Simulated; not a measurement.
Run report: LaC₂, geometry relaxation

- system: LaC₂ (Immm, 3 atoms in the cell)
- method: DFT PBEsol, scalar-relativistic, plane waves, PAW, no spin polarisation

The structure derives from a Materials Project entry. Figures and captions count atoms from 1; the log counts them from 0 in places.

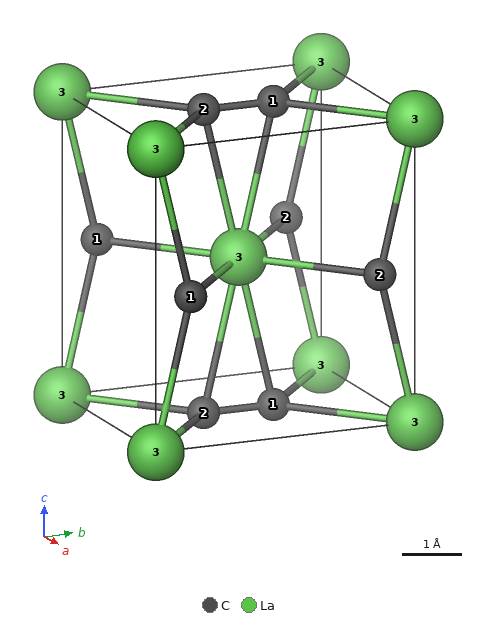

*The input geometry (ball-and-stick view of the cell 2 times as large as that of the calculation, set on its symmetry axes, seen slightly off an axis; atoms are numbered from 1 in the order of the input).*

The input:
```yaml
crystal:
  lattice:
    - [-1.9884246347, 2.4021416577, 2.6744838584]
    - [1.9884246347, -2.4021416577, 2.6744838584]
    - [1.9884246347, 2.4021416577, -2.6744838584]
  atoms:
    - { symbol: C, position: [0.6348576442, 0.5, 0.1348576442] }
    - { symbol: C, position: [0.3651423558, 0.5, 0.8651423558] }
    - { symbol: La, position: [0.0, 0.0, 0.0] }
basis:
  ecutwfc: 420
  ecutrho_ratio: 4
kpoints:
  mp_grid: { grid: [12, 12, 12] }
hamiltonian:
  xc: pbesol
scf:
  occupations: { method: gaussian, width: 0.05 }
output:
  forces: true
  stress: true
  eigenvalues: true
relax:
  f_tol: 0.001
  max_steps: 40
```

Launch command:
```bash
dft run input.yaml --threads 4 --pin off --max-ram 8192MiB --backend cpu --events-out ev --progress --plain --runs-dir out
```

The program's output:
```
Warning: output.stress: scf.convergence.dr2_threshold = 1e-9 eV (the default of a walk held to its f_tol) is looser than the 3e-10 eV advised for a printed stress (1e-10 eV for each atom of the cell: 3). What an SCF threshold leaves in a stress goes as its square root, and in the free energy as the threshold itself, and one threshold admits the most on a small cell: of the crystals measured, under no hybrid functional and no lock of the moments, on runs that ended without the residual-converged pass, on stresses that held no estimate of that error, the worst erred by over 100 MPa in a component at 1e-7 eV an atom and by under 5 at 1e-10. Every solve of this run answers to scf.convergence.dr2_threshold, and the tensor of one is reported: a single SCF on the reported geometry and on this run's grids (its basis.xc_grid and basis.ecutrho_ratio typed), with scf.convergence.dr2_threshold at 3e-10 eV or tighter, prints it and tightens no other solve. Else set scf.convergence.dr2_threshold to 3e-10 eV or tighter. The threshold is an SCF's pass mark: one that does not reach it within its budget of iterations ends unconverged, or closes short of it on a stop that the run arms, and scf.convergence.dr2_threshold's page says what that costs each kind of run
Engine: dft, x86_64-unknown-linux-gnu
Pseudopotentials: kind: paw
Pseudopotential: C, paw, valence charge 4, recommended cutoff 420 eV (normal), C.paw
Pseudopotential: La, paw, valence charge 11, recommended cutoff 420 eV (normal), La.paw
Functional definition: PBEsol
  exchange = pbesol_x
  correlation = pbesol_c
Crystal: 3 atoms, lattice volume = 51.098 Å³
Basis set: ecut = 420 eV, 987 PW (Γ), exchange–correlation on 60×60×60 points (8 copies of the dense FFT grid, shifted against one another)
Bands: 14, of which v1, the nominal top of the filled ones, is band 10 counted from 1 (9 counted from 0)
Symmetry: 8 space group operations
Space group: Immm (ITA 71), of the structure as read, at distance tolerance 3.7e-5 Å
k-points: 280 of 1728
Non-local potential: C, projectors of the file, l = 0: 2, l = 1: 2, l = 2: 1
Non-local potential: La, projectors of the file, l = 0: 3, l = 1: 2, l = 2: 2, l = 3: 3
PAW form: soft (Blöchl's): semilocal exchange-correlation on the pseudo side does not see the compensation charge
PAW frozen core: C, regenerated for the run's functional, and the local potential with it (the file was generated under x = pbe(κ = 0.804, μ = 0.2195149727645171), c = pbe(β = 0.06672455060314922))
PAW frozen core: La, regenerated for the run's functional, and the local potential with it (the file was generated under x = pbe(κ = 0.804, μ = 0.2195149727645171), c = pbe(β = 0.06672455060314922))
PAW one-centre angular grid: C, 110 points (default); XC on 64 Gauss nodes
PAW one-centre angular grid: La, 590 points (default); XC on 64 Gauss nodes
Initial density: superposition of atomic densities (neutral atoms: chi_scale 0, normalization atom), corrected by the library's trained network
Initial wavefunctions: pseudopotential atomic-orbital guess
Functional: x = pbesol(κ = 0.804, μ = 0.12345679012345678), c = pbesol(β = 0.046)
SCF iter   1: F=—  HF=-6654.855661 eV  |F-HF|=—  |Δ(HF+E_count)|=         —  Δρ=6.66e-3  dr2=2.57e-2  ethr=1.77e-3  ⟨swp⟩=4.2  Hψ=18428  notcnv=0
preconditioner: auto → Kerker (q_TF=auto, 2.314 Å⁻¹)  [metal: Δε(μ)=0.023 eV  Ē_g=11.347 eV  σ=0.050 eV  W_gap=0.26  n_scr=12 (ndim 8)  ℏωp=21.4 eV  f_vac=0.000  D(μ)=0.46/eV (n_scr^D=0)]
SCF iter   2: F=—  HF=-6654.850122 eV  |F-HF|=—  |Δ(HF+E_count)|=   5.54e-3  Δρ=3.44e-3  dr2=7.19e-3  ethr=1.36e-4  ⟨swp⟩=2.8  Hψ=8724  notcnv=0  defer=28
SCF iter   3: F=—  HF=-6654.848534 eV  |F-HF|=—  |Δ(HF+E_count)|=   1.59e-3  Δρ=9.06e-4  dr2=5.51e-4  ethr=3.78e-5  ⟨swp⟩=3.4  Hψ=7709  notcnv=0  defer=28
SCF iter   4: F=—  HF=-6654.848497 eV  |F-HF|=—  |Δ(HF+E_count)|=   3.74e-5  Δρ=2.00e-4  dr2=1.97e-5  ethr=2.90e-6  ⟨swp⟩=2.6  Hψ=6622  notcnv=0  defer=28
SCF iter   5: F=—  HF=-6654.848511 eV  |F-HF|=—  |Δ(HF+E_count)|=   1.40e-5  Δρ=4.93e-5  dr2=1.25e-6  ethr=1.04e-7  ⟨swp⟩=2.5  Hψ=6056  notcnv=0  defer=46
SCF iter   6: F=-6654.848512 eV  HF=-6654.848512 eV  |F-HF|=4.43e-8  |Δ(HF+E_count)|=   1.31e-6  Δρ=1.01e-5  dr2=7.94e-8  ethr=5.26e-10  ⟨swp⟩=5.7  Hψ=19971  notcnv=0
the search or the solves at the SCF's close seem to have found levels that the self-consistency loop had missed (the run counts 2). By its estimate they hold under 1e-12 electrons; where the run keeps them, the occupations were computed again with them
SCF 1 converged in 6 iterations: F = -6654.848512 eV  dr2 = 7.94e-8
  greatest PAW one-centre occupation: 0.972 electrons in one spin orbital (limit 2), on the La atom at site 2 (counted from 0), in its partial waves of l = 0
relax step   1: F+E_penalty+E_count = -6654.84851210 eV  Δ(F+E_penalty+E_count) = +0.000e0 eV  max|allowed force component| = 7.996e-5 eV/Å  Δτ_max = 0.0000 Å  (6 SCF iters, dr2 threshold 1.00e-7 eV, accepted)
Initial density: handed on by an earlier stage of this run
Initial wavefunctions: those handed on with the density
iter 1 solved again at ethr=4.18e-10 eV; its pass at ethr=3.10e-3 eV (dr2=7.94e-8 eV) is discarded
SCF iter   1: F=—  HF=-6654.848510 eV  |F-HF|=—  |Δ(HF+E_count)|=         —  Δρ=1.01e-5  dr2=7.94e-8  ethr=4.18e-10  ⟨swp⟩=1.0  Hψ=14624  notcnv=0
preconditioner: auto → Kerker (q_TF=auto, 2.314 Å⁻¹)  [metal: Δε(μ)=0.035 eV  Ē_g=11.351 eV  σ=0.050 eV  W_gap=0.35  n_scr=12 (ndim 8)  ℏωp=21.4 eV  f_vac=0.000  D(μ)=0.43/eV (n_scr^D=0)]
SCF iter   2: F=—  HF=-6654.848512 eV  |F-HF|=—  |Δ(HF+E_count)|=   1.97e-6  Δρ=7.22e-6  dr2=4.46e-8  ethr=4.18e-10  ⟨swp⟩=1.0  Hψ=3803  notcnv=0
SCF iter   3: F=—  HF=-6654.848512 eV  |F-HF|=—  |Δ(HF+E_count)|=   2.87e-8  Δρ=1.24e-6  dr2=1.41e-9  ethr=2.35e-10  ⟨swp⟩=2.8  Hψ=6291  notcnv=0
SCF iter   4: F=-6654.848512 eV  HF=-6654.848512 eV  |F-HF|=2.55e-11  |Δ(HF+E_count)|=  2.84e-10  Δρ=5.17e-7  dr2=1.71e-10  ethr=5.26e-12  ⟨swp⟩=4.4  Hψ=13244  notcnv=0
SCF 2 converged in 4 iterations: F = -6654.848512 eV  dr2 = 1.71e-10
relax step   2: F+E_penalty+E_count = -6654.84851211 eV  Δ(F+E_penalty+E_count) = -1.202e-8 eV  max|allowed force component| = 2.541e-5 eV/Å  Δτ_max = 0.0000 Å  (4 SCF iters, accepted)
```

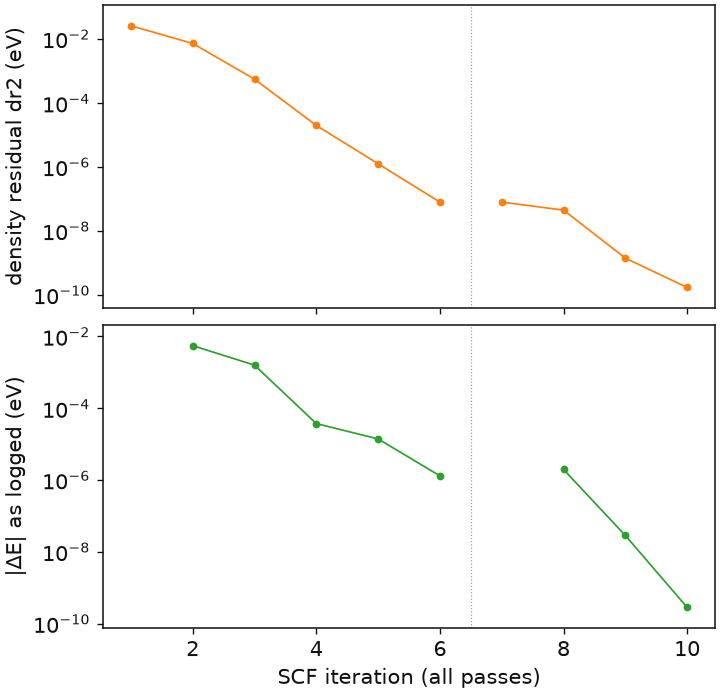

*Convergence of the self-consistent field: density residual dr2 and size of the energy change against the SCF iteration. The dotted lines part the SCF passes of the relaxation: geometry steps, rejected trials and re-solves on a re-selected basis.*

The passes take 6 and 4 iterations.

```
SCF converged after 4 iterations
Free energy (F): -6654.848512 eV
Harris-Foulkes:  -6654.848512 eV  (|F-HF|=2.55e-11)
Internal energy: -6654.847975 eV  (E = F + TS)
E sigma→0 (E₀):  -6654.848243 eV
Entropy (-TS):   -0.000538 eV (-0.179 meV/atom)
Fermi energy:    10.477522 eV
--- Per-component energies (eV) ---
  E_band       = -29.889968
  E_kinetic    = 365.852705
  E_local      = -526.638794  (includes V_loc(G=0)·N_el)
  E_nonlocal   = 153.590927
  E_hartree    = 159.890953
  E_xc         = -232.570702
  E_vxc        = -264.244909  (∫ρ·V_xc dr)
  E_paw        = -5519.177538  (= ΣΔE_a)
  E_vpaw       = -78.231778  (= ΣTr[D̂ρ^β])
  E_aug_tail   = 0.000013  (compensation charges beyond the density's cutoff)
  E_ewald      = -1056.007249
  E_core_change = 0.211710  (= ΣΔE_core)
  E_smearing   = -0.000538  (= −TS)
  E_closure    = 0.000000  (closes the sum)
  Σ components = -6654.848512   (vs F -6654.848512, Δ=0.00e0)
--- Forces (eV/Å), atoms counted from 1 ---
  atom   1  C      0.00000000    -0.00002541     0.00000000
  atom   2  C      0.00000000     0.00002541     0.00000000
  atom   3  La     0.00000000     0.00000000     0.00000000
  max |Σ_I F_I| component: 3.39e-21 eV/Å
--- Stress (GPa, compression-positive) ---
       -0.002110       0.000000       0.000000
        0.000000      -0.002569       0.000000
        0.000000       0.000000      -0.001229
  P = ⅓ Tr σ = -0.0020 GPa (-0.020 kbar)
--- Band table (eV; the first three rows and the last of 280) ---
  k-point 0: bands = ["-22.0209", "-5.6588", "-5.5496", "-5.4151", "-4.3672", "5.0917", "5.5864", "6.9890", "7.3725", "8.7174", "9.7259", "12.2536", "12.3461", "12.3526"]
  k-point 1: bands = ["-22.0142", "-5.7309", "-5.5679", "-5.4973", "-4.2400", "4.7022", "5.9100", "6.8881", "7.3313", "8.8171", "10.0973", "11.9898", "12.4598", "12.6053"]
  k-point 2: bands = ["-21.9959", "-5.9388", "-5.6173", "-5.5892", "-4.0437", "4.2886", "6.2412", "6.7393", "7.2679", "8.9715", "10.8658", "11.8722", "12.6166", "12.7778"]
  k-point 279: bands = ["-21.9063", "-6.2130", "-6.1952", "-5.7090", "-4.3262", "5.1522", "6.0514", "6.9668", "7.1116", "10.8011", "11.4182", "12.5724", "12.6034", "12.8048"]
--- Relaxed structure (2 steps of the walk, 2 accepted, 0 SCFs on fresh bases) ---
  F+E_penalty+E_count = -6654.84851211 eV   max|allowed force component| = 2.541e-5 eV/Å
  atoms:
    - { symbol: C, position: [0.6348576442, 0.4999999999999999, 0.1348576442] }
    - { symbol: C, position: [0.3651423558, 0.5000000000000001, 0.8651423558000001] }
    - { symbol: La, position: [0.0, 0.0, 0.0] }
```

Trajectory as extended XYZ (Å, eV, eV/Å), 2 frames, from step=1 to step=2:
```
3
Lattice="-1.9884 2.4021 2.6745 1.9884 -2.4021 2.6745 1.9884 2.4021 -2.6745" Properties=species:S:1:pos:R:3:forces:R:3 step=1 energy=-6654.84851
C     0.0000    0.6479    2.6745    0.0000  -0.0001   0.0000
C     1.9884    1.7542    0.0000    0.0000   0.0001   0.0000
La    0.0000    0.0000    0.0000    0.0000   0.0000   0.0000
3
Lattice="-1.9884 2.4021 2.6745 1.9884 -2.4021 2.6745 1.9884 2.4021 -2.6745" Properties=species:S:1:pos:R:3:forces:R:3 step=2 energy=-6654.84851
C     0.0000    0.6479    2.6745    0.0000   0.0000   0.0000
C     1.9884    1.7542    0.0000    0.0000   0.0000   0.0000
La    0.0000    0.0000    0.0000    0.0000   0.0000   0.0000
```

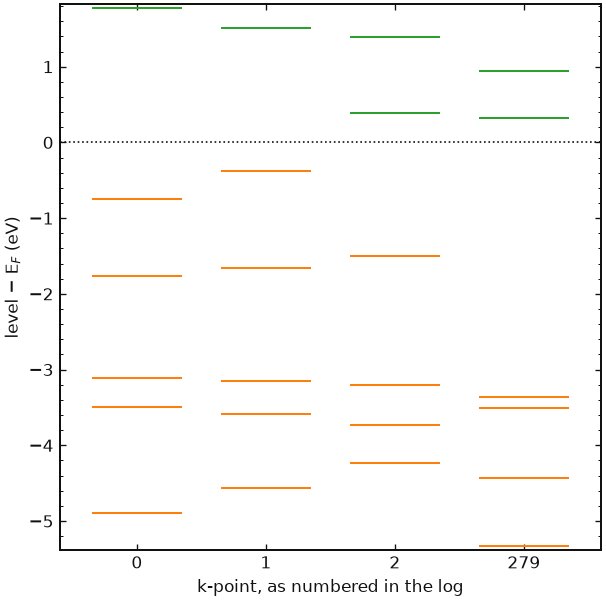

*Kohn–Sham levels near the Fermi level (dotted) at the few k-points that the log prints; levels within 0.02 eV of each other stand side by side.*

The system is metallic on the full mesh.

Key numbers:

- outcome: converged
- space group (tolerance 0.01 Å): Immm (71)
- electrons treated: 19
- free energy: −6654.8485 eV
- Fermi energy: 10.478 eV
- gap on the k-point mesh: none (metallic)
- pressure: 0.00 GPa
- final volume: 51.10 Å³
- largest force (length of the vector) at the end: under 0.001 eV/Å
- final cell: a = 4.108 Å, b = 4.108 Å, c = 4.108 Å, α = 122.10°, β = 108.43°, γ = 98.76°
- hardware: 4 threads of Intel Xeon (Sapphire Rapids), 32 GiB of memory available, shared host
- wall time: 4.1 s (CPU time 15 s)
- peak memory: 0.57 GiB

The program warns: the SCF threshold is looser than advised for the printed stress.
